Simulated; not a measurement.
**B₂ (quintet): correlated methods under varied settings**

Aim: run B₂ (quintet) at one geometry under a spread of methods and options, and see what each costs and gives.

The runs use an electronic-structure code, Gaussian basis; the settings change from run to run.

17 further runs of the same task are left out: 1 for a known fault of the program, 5 that didn't finish, 11 set aside as unsound or not needed.

**1. The geometry**

The geometry is a PBE0/def2-TZVP stationary point (not a proven minimum) of the parent state, kept for this charge and spin.

2 atoms, charge 0, spin multiplicity 5.

Atoms are counted from 1 here; the program's logs count them from 0.

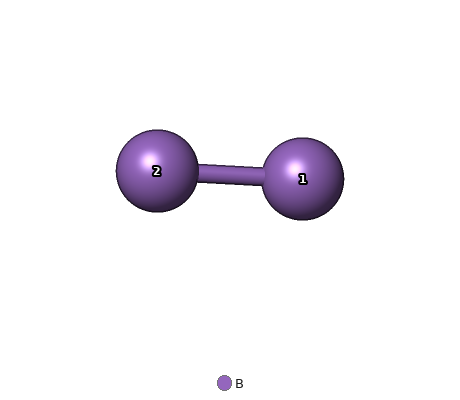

The structure; boron purple; atoms are numbered from 1 in the order of the file.

**2. BCCD(T) on ROHF/6-31G**

File in.yaml:

```yaml
crystal:
  periodic: [false, false, false]
  atoms:
    - {symbol: B, position_ang: [0.000000, 0.000000, 0.000000]}
    - {symbol: B, position_ang: [0.000000, 0.000000, 1.561787]}
basis:
  gaussian: {orbitals: 6-31G}
magnetization: {spin_polarized: false, initial_magnetization: 4}
correlation: {method: bccd_t, electrons: outside_noble_gas}
scf: {lower_state_search: off}
output: {forces: true}
```

Started as:

```
$ dft run in.yaml --threads 1 --pin off --events-out ev --progress --plain --max-ram 2393MiB
```

Standard output, shortened:

```text
Functional definition: HF
  name "HF"
  cite "Fock, Z. Phys. 61, 126 (1930) doi:10.1007/BF01340294"
  parent pbe
[...]
252 factors; integrals over basis functions are off by at most 1.6e-4 eV
[...]
mean field -1337.38947972 eV, -49.1481568644 hartree, gradient 2.2e-6 eV, S^2 6.000000; 0 other end points of the search recorded, 0 dependent functions left out
2 core orbitals not correlated: weight in the atoms' cores, before any rotation towards them, 1.000 or more for the frozen orbitals, at most 0.000 for the correlated occupied ones
reference -1337.38947972 eV, -49.1481568644 hartree; 5, 1 occupied and 11, 15 virtual orbitals, 252 factors
second order -1.37822736 eV of doubles, -0.00597848 eV of singles
cycle   1  -1.68522496 eV  change   -3.0e-1 eV  update   5.3e-2
[...]
cycle  10  -1.84762896 eV  change    1.7e-6 eV  update   5.1e-7
perturbative correction -0.04732392 eV, -0.0017391220 hartree
[...]
Total energy: -1339.28443259 eV, -49.2177950982 hartree
Atom 0 at     0.000000     0.000000     0.000000 Å, force     0.000000    -0.000000     0.194250 eV/Å
Atom 1 at     0.000000     0.000000     1.561787 Å, force     0.000000     0.000000    -0.194249 eV/Å
Dipole moment:     0.000000    -0.000000    -0.000000 e Å
Checks for a lower state left out: starts, cluster_reference, orbital_swaps, neighbouring_geometries, increment
```

It took 1.3 s on 1 thread of Intel Xeon at 2.50GHz, shared host.

From the report: correlation -1.8950 eV; largest double amplitude 0.10.

**3. HF/def2-SVP**

File in.yaml:

```yaml
crystal:
  periodic: [false, false, false]
  atoms:
    - {symbol: B, position_ang: [0.000000, 0.000000, 0.000000]}
    - {symbol: B, position_ang: [0.000000, 0.000000, 1.561787]}
basis:
  gaussian: {orbitals: def2-SVP, fitting: {mean_field: def2-universal-jkfit}, point_charges: [{charge: 1.00, position_ang: [4.475, -0.058, 0.112]}]}
magnetization: {spin_polarized: true, initial_magnetization: 4}
hamiltonian: {xc: hf}
output: {orbitals: {seedname: orbitals}}
```

The command is unchanged.

Standard output:

```text
Functional definition: HF
  name "HF"
  cite "Fock, Z. Phys. 61, 126 (1930) doi:10.1007/BF01340294"
  parent pbe
  exchange = exact_x
  correlation = 0
150 factors; integrals over basis functions are off by at most 3.2e-2 eV
mean field evaluation 1: about -1335.8159 eV, gradient 7.5e0 eV
mean field evaluation 2: about -1336.4514 eV, gradient 2.9e0 eV
mean field evaluation 4: about -1336.6085 eV, gradient 3.4e-1 eV
mean field -1336.61142680 eV, -49.1195639473 hartree, gradient 1.1e-5 eV, S^2 6.000883; 0 other end points of the search recorded, 0 dependent functions left out
reference -1336.61142680 eV, -49.1195639473 hartree; 7, 3 occupied and 21, 25 virtual orbitals, 150 factors
Total energy: -1336.61142680 eV, -49.1195639473 hartree
```

It took 0.39 s on 1 thread of Intel Xeon at 2.50GHz, shared host.

From the report: ⟨S²⟩ of the determinant 6.001 (pure quintet: 6.00).

**4. HF/aug-cc-pVDZ**

File in.yaml:

```yaml
crystal:
  periodic: [false, false, false]
  atoms:
    - {symbol: B, position_ang: [0.000000, 0.000000, 0.000000]}
    - {symbol: B, position_ang: [0.000000, 0.000000, 1.561787]}
basis:
  gaussian: {orbitals: aug-cc-pVDZ}
magnetization: {spin_polarized: false, initial_magnetization: 4}
hamiltonian: {xc: hf}
output: {forces: true, orbitals: {seedname: orbitals}}
```

Launched as before.

Standard output:

```text
Functional definition: HF
  name "HF"
  cite "Fock, Z. Phys. 61, 126 (1930) doi:10.1007/BF01340294"
  parent pbe
  exchange = exact_x
  correlation = 0
460 factors; integrals over basis functions are off by at most 1.3e-3 eV
mean field evaluation 1: about -1336.7309 eV, gradient 8.3e0 eV
mean field evaluation 2: about -1336.7342 eV, gradient 8.3e0 eV
mean field evaluation 4: about -1337.7755 eV, gradient 1.2e0 eV
mean field evaluation 8: about -1337.8074 eV, gradient 4.5e-4 eV
mean field -1337.80738629 eV, -49.1635146479 hartree, gradient 1.3e-5 eV, S^2 6.000000; 0 other end points of the search recorded, 0 dependent functions left out
the calculation of the forces begins
reference -1337.80738629 eV, -49.1635146479 hartree; 7, 3 occupied and 39, 43 virtual orbitals, 460 factors
Total energy: -1337.80738629 eV, -49.1635146479 hartree
Atom 0 at     0.000000     0.000000     0.000000 Å, force     0.000000    -0.000000     1.638225 eV/Å
Atom 1 at     0.000000     0.000000     1.561787 Å, force    -0.000000     0.000000    -1.638225 eV/Å
Dipole moment:     0.000000     0.000000     0.000000 e Å
```

Wall time 0.95 s (1 thread of Intel Xeon at 2.50GHz, shared host).

**5. MRCISD+Q(4,5)/6-31G***

File in.yaml:

```yaml
crystal:
  periodic: [false, false, false]
  atoms:
    - {symbol: B, position_ang: [0.000000, 0.000000, 0.000000]}
    - {symbol: B, position_ang: [0.000000, 0.000000, 1.561787]}
basis:
  gaussian: {orbitals: "6-31G*"}
magnetization: {spin_polarized: false, initial_magnetization: 4}
correlation: {method: fic_mrcisd_q, electrons: all, active_space: {window: {electrons: 4, orbitals: 5}, states: [{multiplicity: 5, weights: [1, 1, 1]}]}}
accuracy: high
```

Launched as before.

Standard output, shortened:

```text
Functional definition: HF
  name "HF"
  cite "Fock, Z. Phys. 61, 126 (1930) doi:10.1007/BF01340294"
  parent pbe
[...]
546 factors; integrals over basis functions are off by at most 2.6e-9 eV
[...]
mean field -1337.58661121 eV, -49.1554013132 hartree, gradient 7.4e-8 eV, S^2 6.000000; 0 other end points of the search recorded, 0 dependent functions left out
reference -1337.58661121 eV, -49.1554013132 hartree; 7, 3 occupied and 23, 27 virtual orbitals, 546 factors
state -1337.53526009 eV, -49.1535141944 hartree
state -1333.93495679 eV, -49.0212054883 hartree
state -1332.22672547 eV, -48.9584291451 hartree
contracted CI cycle   1: correlation 0.00000000 eV, 0.0000000000 hartree, residual 1.58e1 eV
contracted CI cycle   2: correlation -2.77046874 eV, -0.1018128483 hartree, residual 2.13e0 eV
contracted CI cycle   3: correlation -2.87057897 eV, -0.1054918313 hartree, residual 7.07e-1 eV
[...]
contracted CI cycle  13: correlation -3.40174650 eV, -0.1250118782 hartree, residual 1.17e-4 eV
contracted CI cycle  14: correlation -3.40174650 eV, -0.1250118782 hartree, residual 3.19e-5 eV
contracted CI cycle  15: correlation -3.40174650 eV, -0.1250118782 hartree, residual 8.78e-6 eV
contracted CI cycle  16: correlation -3.40174650 eV, -0.1250118782 hartree, residual 3.10e-6 eV
contracted CI cycle  17: correlation -3.40174650 eV, -0.1250118782 hartree, residual 1.49e-6 eV
contracted CI cycle  18: correlation -3.40174650 eV, -0.1250118782 hartree, residual 1.32e-6 eV
contracted CI cycle  19: correlation -3.40174650 eV, -0.1250118782 hartree, residual 5.77e-7 eV
contracted CI cycle  20: correlation -3.40174650 eV, -0.1250118782 hartree, residual 1.69e-7 eV
contracted CI cycle  21: correlation -3.40174650 eV, -0.1250118782 hartree, residual 5.12e-8 eV
state -1332.22672547 eV, -48.9584291451 hartree; corrected -1336.38962994 eV, -49.1114130628 hartree
Total energy: -1337.78867952 eV, -49.1628271866 hartree
```

Wall time 6 s (1 thread of Intel Xeon at 2.50GHz, shared host).

From the report: 1 determinant; active occupations (of the averaged states) 1.00, 1.00, 0.67, 0.67, 0.67.

**6. CCSD(T)/x2c-TZVPPall**

File in.yaml:

```yaml
crystal:
  periodic: [false, false, false]
  atoms:
    - {symbol: B, position_ang: [0.000000, 0.000000, 0.000000]}
    - {symbol: B, position_ang: [0.000000, 0.000000, 1.561787]}
basis:
  gaussian: {orbitals: x2c-TZVPPall}
magnetization: {spin_polarized: true, initial_magnetization: 4}
hamiltonian: {xc: {name: B3LYP}}
correlation: {method: ccsd_t, electrons: outside_noble_gas}
output: {forces: true}
```

Same command.

Standard output, shortened:

```text
Functional definition: B3LYP
  name "B3LYP"
  cite "Stephens, Devlin, Chabalowski & Frisch, J. Phys. Chem. 98, 11623 (1994) doi:10.1021/j100096a001"
  cite "Becke, Phys. Rev. A 38, 3098 (1988) doi:10.1103/PhysRevA.38.3098"
  cite "Lee, Yang & Parr, Phys. Rev. B 37, 785 (1988) doi:10.1103/PhysRevB.37.785"
  cite "Vosko, Wilk & Nusair, Can. J. Phys. 58, 1200 (1980) doi:10.1139/p80-159"
[...]
392 factors; integrals over basis functions are off by at most 7.2e-4 eV
[...]
mean field -1345.40731831 eV, -49.4428069982 hartree, gradient 4.6e-7 eV, S^2 6.001137; 0 other end points of the search recorded, 0 dependent functions left out
2 core orbitals not correlated: weight in the atoms' cores, before any rotation towards them, 1.000 or more for the frozen orbitals, at most 0.000 for the correlated occupied ones
reference -1338.15148090 eV, -49.1761598916 hartree; 5, 1 occupied and 55, 59 virtual orbitals, 392 factors
second order -2.74063100 eV of doubles, -0.13418636 eV of singles
cycle   1  -3.14687710 eV  change   -2.7e-1 eV  update   4.5e-2
[...]
cycle  10  -3.26382308 eV  change   -2.8e-7 eV  update   7.1e-7
perturbative correction -0.16194731 eV, -0.0059514539 hartree
[...]
Total energy: -1341.57725129 eV, -49.3020546312 hartree
Relativity: scalar
Atom 0 at     0.000000     0.000000     0.000000 Å, force    -0.000000     0.000000     1.022155 eV/Å
Atom 1 at     0.000000     0.000000     1.561787 Å, force     0.000000    -0.000000    -1.022155 eV/Å
Dipole moment:    -0.000000    -0.000000    -0.000000 e Å
```

Wall time 12 s (1 thread of Intel Xeon at 2.50GHz, shared host).

From the report: ⟨S²⟩ of the determinant 6.001 (pure quintet: 6.00); correlation -3.4258 eV; T1 0.013; largest double amplitude 0.07. The orbitals are Kohn-Sham ones, so correlation energy and T1 don't compare with those on Hartree-Fock orbitals.

**7. CCSD(T) on UHF/cc-pVTZ**

File in.yaml:

```yaml
crystal:
  periodic: [false, false, false]
  atoms:
    - {symbol: B, position_ang: [0.000000, 0.000000, 0.000000]}
    - {symbol: B, position_ang: [0.000000, 0.000000, 1.561787]}
basis:
  gaussian: {orbitals: cc-pVTZ}
magnetization: {spin_polarized: true, initial_magnetization: 4}
correlation: {method: ccsd_t, electrons: all}
accuracy: high
output: {forces: true}
```

Launched as before.

Standard output, shortened:

```text
Functional definition: HF
  name "HF"
  cite "Fock, Z. Phys. 61, 126 (1930) doi:10.1007/BF01340294"
  parent pbe
[...]
846 factors; integrals over basis functions are off by at most 3.4e-9 eV
[...]
mean field -1337.98632414 eV, -49.1700904924 hartree, gradient 3.1e-8 eV, S^2 6.000882; 0 other end points of the search recorded, 0 dependent functions left out
reference -1337.98632414 eV, -49.1700904924 hartree; 7, 3 occupied and 53, 57 virtual orbitals, 846 factors
second order -3.13136175 eV of doubles, -0.00000000 eV of singles
cycle   1  -3.50130624 eV  change   -3.7e-1 eV  update   5.3e-2
[...]
cycle  20  -3.66794434 eV  change   8.0e-11 eV  update  2.0e-10
perturbative correction -0.16165229 eV, -0.0059406120 hartree
[...]
Total energy: -1341.81592076 eV, -49.3108255726 hartree
Atom 0 at     0.000000     0.000000     0.000000 Å, force    -0.000000    -0.000000     1.278563 eV/Å
Atom 1 at     0.000000     0.000000     1.561787 Å, force     0.000000     0.000000    -1.278563 eV/Å
Dipole moment:     0.000000    -0.000000    -0.000000 e Å
```

Run time: 34 s. Hardware: 1 thread of Intel Xeon at 2.50GHz, shared host; peak memory 0.45 GiB.

From the report: ⟨S²⟩ of the determinant 6.001 (pure quintet: 6.00); correlation -3.8296 eV; T1 0.017; largest double amplitude 0.08.

**8. The runs in one table**

```tsv
level	correlated	functions	energy (eV)	time
BCCD(T) on ROHF/6-31G	outside noble gas	18	-1339.2844	1.3 s
HF/def2-SVP (beside a point charge)		28	-1336.6114	0.39 s
HF/aug-cc-pVDZ		46	-1337.8074	0.95 s
MRCISD+Q(4,5)/6-31G* (mean of several states)	all	30	-1337.7887	6 s
CCSD(T)/x2c-TZVPPall (on B3LYP orbitals)	outside noble gas	62	-1341.5773	12 s
CCSD(T) on UHF/cc-pVTZ	all	60	-1341.8159	34 s
```

**9. Outcome**

| quantity | value |
| --- | --- |
| runs | 6 |
| quickest | HF/def2-SVP (beside a point charge), 0.39 s |
| slowest | CCSD(T) on UHF/cc-pVTZ, 34 s |

In words: Total energies in different bases, with other cores or another treatment of relativity can't be set against each other. CCSD(T) on UHF/cc-pVTZ took 87 times as long as HF/def2-SVP (beside a point charge); the jobs differ in more than the method.
